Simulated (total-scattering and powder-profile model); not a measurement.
# Thermal motion in the pair distribution function of TiBe₃

TiBe₃, trigonal, space group R3̄m (No. 166), with a = 4.487 Å and c = 21.177 Å (computed by DFT). G(r) was computed for X-rays from the same positions with three strengths of thermal motion, and cut at Q = 22 Å⁻¹.

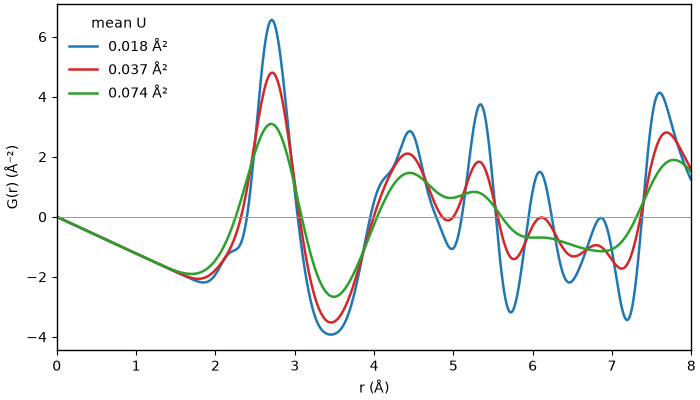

The highest peak shown, at 2.71 Å, sinks from 6.6 to 3.1 Å⁻² as the mean square displacement of the atoms (along one direction) goes from 0.018 to 0.074 Å². A pair's distance spreads by the displacements of both atoms, so its peak has the variance Uᵢ + Uⱼ; the number of pairs, and with it the area, stays. The model lets near neighbours move partly together, which keeps the first peaks sharper than the far ones. The structure is taken as given: this run doesn't tell whether it is the form that the compound takes at room conditions.
